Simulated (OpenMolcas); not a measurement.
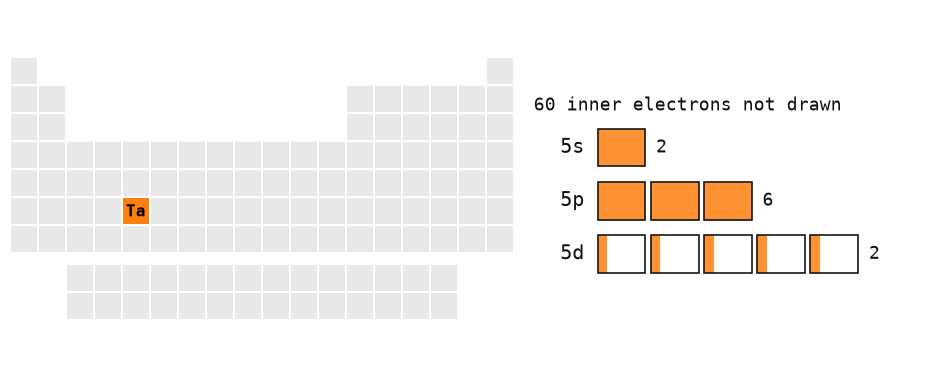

**Figure 1.** Left, the place of tantalum in the periodic table; right, the outer shells of the leading configuration of the lowest level: a box for each of the 2l + 1 orbitals, shaded by the share of the shell that is filled, with the electron count at the right.

## Ta³⁺: multiconfigurational calculation

- system: Ta³⁺.
- method: state-averaged SS-CASPT2, IPEA shift 0.2, sigma2 shift 0.4 hartree, active space 2 electrons in the shell 5d, basis ANO-R2, X2C scalar Hamiltonian, spin-orbit coupling by RASSI with atomic mean-field integrals (OpenMolcas)

### Input
```
&GATEWAY
Coord
1

Ta 0.0 0.0 0.0
Basis=ANO-R2
Group=XYZ
NoMove
AngMom=0.0 0.0 0.0
AMFI
&SEWARD
&RASSCF
FileOrb=start.orb
Symmetry=1
Spin=3
nActEl=2 0 0
Inactive=15 19
Ras2=5 0
CIRoot=10 10 1
SDav=10
CIMx=300
Iter=120 100
PrWF=0.3
OrbListing=Nothing
MaxOrb=0
Atom
>>> COPY $Project.JobIph JOB001
&RASSCF
FileOrb=start.orb
Symmetry=1
Spin=1
nActEl=2 0 0
Inactive=15 19
Ras2=5 0
CIRoot=15 15 1
SDav=15
CIMx=300
Iter=120 100
PrWF=0.3
OrbListing=Nothing
MaxOrb=0
Atom
>>> COPY $Project.JobIph JOB002
&RASSI
NrOfJobIphs=2 10 15
1 2 3 4 5 6 7 8 9 10
1 2 3 4 5 6 7 8 9 10 11 12 13 14 15
IphNames
JOB001
JOB002
EJob
SpinOrbit
DIPRint=1.0
SOCoupling=1000.0
Subsets=2
MEES
Property=10
'ANGMOM' 1 'ANGMOM' 2 'ANGMOM' 3 'MLTPL  1' 1 'MLTPL  1' 2 'MLTPL  1' 3
'AMFI' 1 'AMFI' 2 'AMFI' 3 'MLTPL  2' 6
SOProperty=3
'ANGMOM' 1 'ANGMOM' 2 'ANGMOM' 3
>>> COPY JOB001 $Project.JobIph
&CASPT2
Multistate=10 1 2 3 4 5 6 7 8 9 10
NoMult
Frozen=15 19
IPEA=0.2
Sig2=0.4
MaxIter=60
WThr=0.0 0.3 0.05
PrWF=0.5
NoMix
>>> COPY JOB002 $Project.JobIph
&CASPT2
Multistate=15 1 2 3 4 5 6 7 8 9 10 11 12 13 14 15
NoMult
Frozen=15 19
IPEA=0.2
Sig2=0.4
MaxIter=60
WThr=0.0 0.3 0.05
PrWF=0.5
NoMix
```

The file start.orb holds starting orbitals from an earlier step. A driver script formed the levels outside the program, from RASSI's spin-orbit matrix and the CASPT2 energies (for multi-state variants, the effective Hamiltonian), averaged over the components of each term or state. The log and the time are those of the CASPT2 step.

Command:
```bash
OMP_NUM_THREADS=1 MOLCAS_MEM=2252 MOLCAS_PROJECT=a pymolcas a.inp > a.log  # once for each step of the input, in one work folder
```

### Log (extracts)
```
--- CASPT2 ---
Orbital specifications:
      -----------------------

      Symmetry species                           1   2
                                                ag  au
      Frozen orbitals                           15  19
      Inactive orbitals                          0   0
      Active orbitals                            5   0
      Secondary orbitals                        22  20
      Deleted orbitals                           0   0
      Number of basis functions                 42  39
Type of calculation                        SS-CASPT2
      Fock operator                              state-specific
      IPEA shift                                 0.20
      Real shift                                 0.00
      Imaginary shift                            0.00
      Sigma^2 regularizer                        0.40
      The input orbitals will be transformed to quasi-canonical
Reference energy:      -15598.5941645751
      E2 (Non-variational):      -0.0036683737
      Shift correction:          -0.0000025211
      E2 (Variational):          -0.0036708948
      Total energy:          -15598.5978354700
      Residual norm:              0.0000002941
      Reference weight:           0.99853
      Contributions to the CASPT2 correlation energy
      Active & Virtual Only:         -0.0036683737
      One Inactive Excited:           0.0000000000
      Two Inactive Excited:           0.0000000000
Reference energy:      -15598.5941645751
      E2 (Non-variational):      -0.0034885100
      Shift correction:          -0.0000011211
      E2 (Variational):          -0.0034896311
      Total energy:          -15598.5976542062
      Residual norm:              0.0000001335
      Reference weight:           0.99870
      Contributions to the CASPT2 correlation energy
      Active & Virtual Only:         -0.0034885100
      One Inactive Excited:           0.0000000000
      Two Inactive Excited:           0.0000000000
::    CASPT2 Root  1     Total energy: -15598.59783547
::    CASPT2 Root  2     Total energy: -15598.59765421
::    CASPT2 Root  3     Total energy: -15598.59779956
::    CASPT2 Root  4     Total energy: -15598.59771074
::    CASPT2 Root  5     Total energy: -15598.59773079
::    CASPT2 Root  6     Total energy: -15598.59791136
::    CASPT2 Root  7     Total energy: -15598.59787239
::    CASPT2 Root  8     Total energy: -15598.55279092
::    CASPT2 Root  9     Total energy: -15598.55279093
::    CASPT2 Root 10     Total energy: -15598.55279092
--- CASPT2 ---
Orbital specifications:
      -----------------------

      Symmetry species                           1   2
                                                ag  au
      Frozen orbitals                           15  19
      Inactive orbitals                          0   0
      Active orbitals                            5   0
      Secondary orbitals                        22  20
      Deleted orbitals                           0   0
      Number of basis functions                 42  39
Type of calculation                        SS-CASPT2
      Fock operator                              state-specific
      IPEA shift                                 0.20
      Real shift                                 0.00
      Imaginary shift                            0.00
      Sigma^2 regularizer                        0.40
      The input orbitals will be transformed to quasi-canonical
Reference energy:      -15598.5514347869
      E2 (Non-variational):      -0.0119748652
      Shift correction:          -0.0011156463
      E2 (Variational):          -0.0130905115
      Total energy:          -15598.5645252984
      Residual norm:              0.0000002763
      Reference weight:           0.99352
      Contributions to the CASPT2 correlation energy
      Active & Virtual Only:         -0.0119748652
      One Inactive Excited:           0.0000000000
      Two Inactive Excited:           0.0000000000
Reference energy:      -15598.5514347869
      E2 (Non-variational):      -0.0119748629
      Shift correction:          -0.0011156469
      E2 (Variational):          -0.0130905098
      Total energy:          -15598.5645252967
      Residual norm:              0.0000002774
      Reference weight:           0.99352
      Contributions to the CASPT2 correlation energy
      Active & Virtual Only:         -0.0119748629
      One Inactive Excited:           0.0000000000
      Two Inactive Excited:           0.0000000000
::    CASPT2 Root  1     Total energy: -15598.56452530
::    CASPT2 Root  2     Total energy: -15598.56452530
::    CASPT2 Root  3     Total energy: -15598.56452544
::    CASPT2 Root  4     Total energy: -15598.56452535
::    CASPT2 Root  5     Total energy: -15598.56452564
::    CASPT2 Root  6     Total energy: -15598.53771210
::    CASPT2 Root  7     Total energy: -15598.53761416
::    CASPT2 Root  8     Total energy: -15598.53752692
::    CASPT2 Root  9     Total energy: -15598.53787687
::    CASPT2 Root 10     Total energy: -15598.53740661
::    CASPT2 Root 11     Total energy: -15598.53754899
::    CASPT2 Root 12     Total energy: -15598.53765694
::    CASPT2 Root 13     Total energy: -15598.53777008
::    CASPT2 Root 14     Total energy: -15598.53762730
::    CASPT2 Root 15     Total energy: -15598.46533791
```

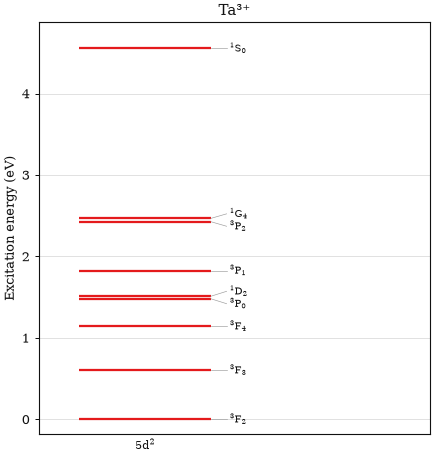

**Figure 2.** Level diagram of Ta³⁺. The lowest level is 5d² ³F₂. The first excited level, 5d² ³F₃, lies at 0.603 eV. The ground term spreads over 1.14 eV in the order J = 2, 3, 4, a normal multiplet. All levels drawn have even parity, so no electric dipole line joins them. The leading LS term holds 89 % of a level on average. The ground level has g = 0.696. Spin-orbit coupling puts the ground level 0.756 eV below the lowest spin-free term.

| Configuration | Level | E (eV) | Landé g |
| --- | --- | --- | --- |
| 5d² | ³F₂ | 0 | 0.696 |
| 5d² | ³F₃ | 0.6025 | 1.084 |
| 5d² | ³F₄ | 1.142 | 1.237 |
| 5d² | ³P₀ | 1.480 | – |
| 5d² | ¹D₂ | 1.511 | 1.131 |
| 5d² | ³P₁ | 1.827 | 1.501 |
| 5d² | ³P₂ | 2.426 | 1.340 |
| 5d² | ¹G₄ | 2.467 | 1.014 |
| 5d² | ¹S₀ | 4.553 | – |

### Results in brief

- outcome: converged
- lowest level: 5d² ³F₂
- first excited level: 5d² ³F₃, 4,859 cm⁻¹
- energy of the lowest spin-free term: −15598.59779 hartree
- energy of the lowest spin-orbit level: −15598.62557 hartree
- CASPT2 correlation energy: −0.0036 hartree
- largest spread among components of a term: 103.2 cm⁻¹
- lowest reference weight: 0.981
- hardware: 1 thread of Intel Xeon (Granite Rapids), 192 GiB of memory available, shared host
- wall time: 2 s

### Notes

The components of ¹G, which symmetry makes degenerate, are split by 103 cm⁻¹ in CASPT2, and those of 1 more by over 50 cm⁻¹. This is an artefact; the levels of such states rest on averages and are uncertain by about as much. Caveats: only configurations of the active space are included.
